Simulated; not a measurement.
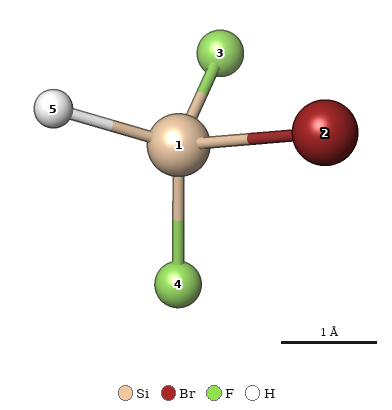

*The starting structure (ball-and-stick view, seen at a tilt; atoms are numbered from 1 in the order of the input).*

**Geometry relaxation, with input and output: SiHBrF$_{2}$**

SiHBrF$_{2}$, computed with RKS PBE0-D4/def2-TZVP.

Figures and captions count atoms from 1; the log counts them from 0 in places.

Input:
```yaml
crystal:
  periodic: [false, false, false]
  atoms:
    - {symbol: Si, position_ang: [-0.660784, 0.351384, -0.543589]}
    - {symbol: Br, position_ang: [-0.286374, -1.813148, -0.347261]}
    - {symbol: F, position_ang: [-1.763185, 0.537820, -1.655962]}
    - {symbol: F, position_ang: [-1.257009, 0.877058, 0.814699]}
    - {symbol: H, position_ang: [0.553401, 1.079126, -0.910246]}
basis:
  gaussian: {orbitals: def2-TZVP}
hamiltonian: {xc: pbe0, dispersion: d4}
relax: {f_tol: 0.005, max_steps: 200}
```

Machine: 8 threads of Arm Neoverse V1, 23 GiB of memory available, shared host.

Run as:
```bash
dft run in.yaml --threads 8 --pin off --events-out ev --progress --plain --max-ram 19148MiB
```

What the program printed:
```
Functional definition: PBE0
  name "PBE0"
  cite "Adamo & Barone, J. Chem. Phys. 110, 6158 (1999) doi:10.1063/1.478522"
  cite "Perdew, Burke & Ernzerhof, Phys. Rev. Lett. 77, 3865 (1996) doi:10.1103/PhysRevLett.77.3865"
  parent pbe
  parameter a = 0.25
  parameter kappa = 0.804
  parameter beta = 0.06672455060314922
  exchange = (1 - a)*pbe_x(kappa = kappa, mu = beta*pi^2/3) + a*exact_x
  correlation = pbe_c(beta = beta)
1037 factors; their error is unknown
mean field evaluation 1: about -83362.2244 eV, gradient 4.2e1 eV
mean field evaluation 2: about -83358.9504 eV, gradient 6.5e1 eV
mean field evaluation 4: about -83364.5764 eV, gradient 7.4e-1 eV
mean field evaluation 8: about -83365.0671 eV, gradient 4.1e-1 eV
mean field evaluation 16: about -83365.0672 eV, gradient 2.3e-5 eV
mean field -83365.06719576 eV, -3063.6097125721 hartree, gradient 2.3e-5 eV, S^2 0.000000; 0 other end points of the search recorded, 0 dependent functions left out
the calculation of the forces begins
reference -83365.06721912 eV, -3063.6097134304 hartree; 34, 34 occupied and 119, 119 virtual orbitals, 1037 factors
relax step   1: F+E_penalty+E_count = -83365.16248904 eV  Δ(F+E_penalty+E_count) = +0.000e0 eV  max|allowed force component| = 6.294e-1 eV/Å  Δτ_max = 0.0000 Å  (26 SCF iters, accepted)
these checks for a lower state are left out or cut short: starts, cluster_reference, orbital_swaps, neighbouring_geometries, increment
1037 factors; their error is unknown
mean field -83365.07454223 eV, -3063.6099825498 hartree, gradient 2.6e-5 eV, S^2 0.000000; 0 other end points of the search recorded, 0 dependent functions left out
the calculation of the forces begins
reference -83365.07456545 eV, -3063.6099834034 hartree; 34, 34 occupied and 119, 119 virtual orbitals, 1037 factors
relax step   2: F+E_penalty+E_count = -83365.16971896 eV  Δ(F+E_penalty+E_count) = -7.230e-3 eV  max|allowed force component| = 9.786e-2 eV/Å  Δτ_max = 0.0287 Å  (28 SCF iters, accepted)
these checks for a lower state are left out or cut short: starts, cluster_reference, orbital_swaps, neighbouring_geometries, increment
1037 factors; their error is unknown
mean field -83365.07585383 eV, -3063.6100307502 hartree, gradient 2.5e-5 eV, S^2 0.000000; 0 other end points of the search recorded, 0 dependent functions left out
the calculation of the forces begins
reference -83365.07587708 eV, -3063.6100316047 hartree; 34, 34 occupied and 119, 119 virtual orbitals, 1037 factors
relax step   3: F+E_penalty+E_count = -83365.17112575 eV  Δ(F+E_penalty+E_count) = -1.407e-3 eV  max|allowed force component| = 6.947e-2 eV/Å  Δτ_max = 0.0104 Å  (30 SCF iters, accepted)
these checks for a lower state are left out or cut short: starts, cluster_reference, orbital_swaps, neighbouring_geometries, increment
1037 factors; their error is unknown
mean field evaluation 32: about -83364.5858 eV, gradient 5.2e-1 eV
mean field -83365.07602689 eV, -3063.6100371103 hartree, gradient 2.5e-5 eV, S^2 0.000000; 0 other end points of the search recorded, 0 dependent functions left out
the calculation of the forces begins
reference -83365.07605015 eV, -3063.6100379650 hartree; 34, 34 occupied and 119, 119 virtual orbitals, 1037 factors
relax step   4: F+E_penalty+E_count = -83365.17129927 eV  Δ(F+E_penalty+E_count) = -1.735e-4 eV  max|allowed force component| = 3.181e-2 eV/Å  Δτ_max = 0.0070 Å  (31 SCF iters, accepted)
these checks for a lower state are left out or cut short: starts, cluster_reference, orbital_swaps, neighbouring_geometries, increment
1037 factors; their error is unknown
mean field -83365.07603473 eV, -3063.6100373983 hartree, gradient 2.5e-5 eV, S^2 0.000000; 0 other end points of the search recorded, 0 dependent functions left out
the calculation of the forces begins
reference -83365.07605799 eV, -3063.6100382529 hartree; 34, 34 occupied and 119, 119 virtual orbitals, 1037 factors
relax step   5: F+E_penalty+E_count = -83365.17132583 eV  Δ(F+E_penalty+E_count) = -2.656e-5 eV  max|allowed force component| = 3.072e-2 eV/Å  Δτ_max = 0.0029 Å  (31 SCF iters, accepted)
these checks for a lower state are left out or cut short: starts, cluster_reference, orbital_swaps, neighbouring_geometries, increment
1037 factors; their error is unknown
mean field -83365.07608049 eV, -3063.6100390801 hartree, gradient 2.5e-5 eV, S^2 0.000000; 0 other end points of the search recorded, 0 dependent functions left out
the calculation of the forces begins
reference -83365.07610375 eV, -3063.6100399347 hartree; 34, 34 occupied and 119, 119 virtual orbitals, 1037 factors
relax step   6: F+E_penalty+E_count = -83365.17136345 eV  Δ(F+E_penalty+E_count) = -3.762e-5 eV  max|allowed force component| = 7.687e-4 eV/Å  Δτ_max = 0.0011 Å  (31 SCF iters, accepted)
1037 factors; their error is unknown
mean field evaluation 64: about -83364.5861 eV, gradient 1.8e-1 eV
```

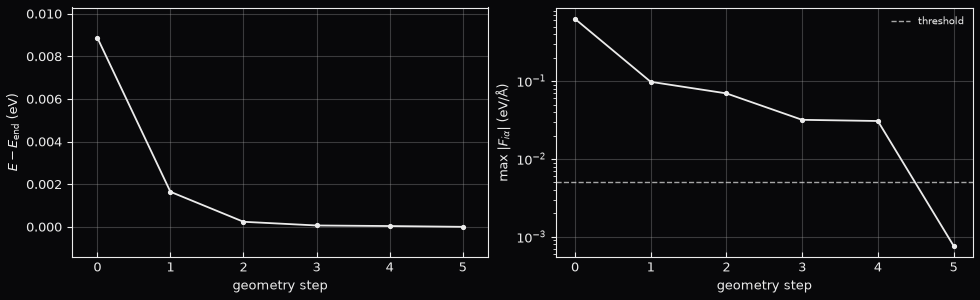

*Progress of the relaxation, step by step (the first geometry is step 0 here and step 1 in the log).*

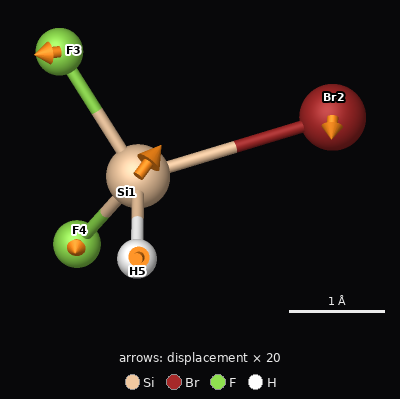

*The starting structure with the displacements as orange arrows, magnified 20 times (ball-and-stick view, seen at a tilt). The two geometries are laid on each other by the best rigid fit.*

After 5 geometry steps the energy has fallen by 0.009 eV. The largest force component goes from 0.63 to 0.00077 eV/Å. The atom that moves furthest after the best rigid fit is Si1 (0.022 Å). Largest moves by element: Si 0.022 Å, F 0.014 Å, H 0.013 Å, Br 0.013 Å. Among the contacts that change: Si1–Br2 2.205 → 2.183 Å, Si1–F4 1.574 → 1.578 Å. (Atoms are counted from 1 in the order of the input.)

```
mean field -83365.07608049 eV, -3063.6100390801 hartree, gradient 2.5e-5 eV, S^2 0.000000; 1 other end points of the search recorded, 0 dependent functions left out
the calculation of the forces begins
reference -83365.07610375 eV, -3063.6100399347 hartree; 34, 34 occupied and 119, 119 virtual orbitals, 1037 factors
Total energy: -83365.17138671 eV, -3063.6135415188 hartree
Atom 0 at    -0.668338     0.331643    -0.548259 Å, force    -0.000361     0.000092     0.000054 eV/Å
Atom 1 at    -0.276362    -1.805855    -0.343895 Å, force     0.000004    -0.000159     0.000025 eV/Å
Atom 2 at    -1.766289     0.551479    -1.659853 Å, force     0.000007     0.000008     0.000683 eV/Å
Atom 3 at    -1.249371     0.882520     0.811304 Å, force    -0.000091    -0.000152    -0.000769 eV/Å
Atom 4 at     0.546409     1.072452    -0.901656 Å, force     0.000442     0.000209     0.000006 eV/Å
Dipole moment:     0.234696     0.030397    -0.053162 e Å
```

Trajectory as extended XYZ (Å, eV, eV/Å), 6 frames, from step=1 to step=6:
```
5
Properties=species:S:1:pos:R:3:forces:R:3 step=1 energy=-83365.16249
Si   -0.6608    0.3514   -0.5436   -0.0857  -0.6294  -0.0830
Br   -0.2864   -1.8131   -0.3473    0.0140   0.3170  -0.0060
F    -1.7632    0.5378   -1.6560    0.0091   0.1143  -0.0218
F    -1.2570    0.8771    0.8147    0.0254   0.1223   0.0789
H     0.5534    1.0791   -0.9102    0.0371   0.0758   0.0319
5
Properties=species:S:1:pos:R:3:forces:R:3 step=2 energy=-83365.16972
Si   -0.6754    0.3306   -0.5466    0.0979  -0.0568  -0.0956
Br   -0.2624   -1.8081   -0.3415   -0.0689   0.0756  -0.0107
F    -1.7678    0.5657   -1.6611   -0.0046  -0.0584   0.0285
F    -1.2526    0.8854    0.8101   -0.0413   0.0041   0.0726
H     0.5444    1.0586   -0.9033    0.0170   0.0354   0.0052
5
Properties=species:S:1:pos:R:3:forces:R:3 step=3 energy=-83365.17113
Si   -0.6701    0.3331   -0.5470    0.0315  -0.0639  -0.0695
Br   -0.2724   -1.8052   -0.3428   -0.0169   0.0208  -0.0032
F    -1.7664    0.5557   -1.6597   -0.0018  -0.0095   0.0072
F    -1.2517    0.8814    0.8110   -0.0201   0.0292   0.0566
H     0.5467    1.0673   -0.9039    0.0074   0.0234   0.0089
5
Properties=species:S:1:pos:R:3:forces:R:3 step=4 energy=-83365.17130
Si   -0.6679    0.3307   -0.5481   -0.0027   0.0318  -0.0013
Br   -0.2767   -1.8072   -0.3429   -0.0009   0.0105  -0.0028
F    -1.7659    0.5526   -1.6600    0.0113  -0.0103   0.0130
F    -1.2501    0.8819    0.8118    0.0131  -0.0109  -0.0216
H     0.5467    1.0742   -0.9032   -0.0209  -0.0211   0.0126
5
Properties=species:S:1:pos:R:3:forces:R:3 step=5 energy=-83365.17133
Si   -0.6686    0.3319   -0.5484    0.0222  -0.0211  -0.0070
Br   -0.2765   -1.8054   -0.3436    0.0008  -0.0049  -0.0012
F    -1.7658    0.5516   -1.6598   -0.0196   0.0039  -0.0174
F    -1.2486    0.8819    0.8107   -0.0167   0.0145   0.0307
H     0.5456    1.0723   -0.9013    0.0133   0.0076  -0.0052
5
Properties=species:S:1:pos:R:3:forces:R:3 step=6 energy=-83365.17136
Si   -0.6683    0.3316   -0.5483   -0.0004   0.0001   0.0001
Br   -0.2764   -1.8059   -0.3439    0.0000  -0.0002   0.0000
F    -1.7663    0.5515   -1.6599    0.0000   0.0000   0.0007
F    -1.2494    0.8825    0.8113   -0.0001  -0.0002  -0.0008
H     0.5464    1.0725   -0.9017    0.0004   0.0002   0.0000
```

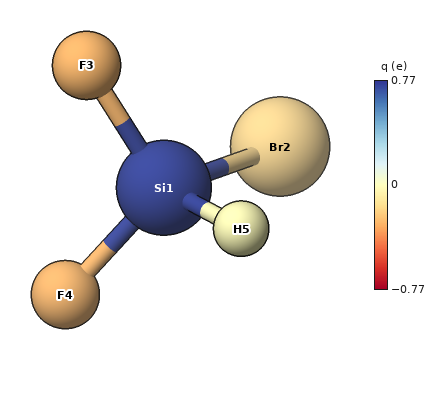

*Mulliken charges, as the colour of each atom (ball-and-stick view, seen at a tilt; atoms are numbered from 1 in the order of the input; Mulliken charges depend strongly on the basis).*

By element: Si +0.73, Br −0.17, F −0.27 and H −0.01 e.

Results in brief:

```tsv
quantity	value
outcome	converged
total energy	−83365.1714 eV
mean-field energy	−83365.0761 eV
dispersion energy	−0.0953 eV
SCF solution under orbital rotations	stable
largest force (length of the vector) at the end	0.001 eV/Å
dipole moment	1.17 D
wall time	7.5 s (CPU time 51 s)
peak memory	0.5 GiB
```
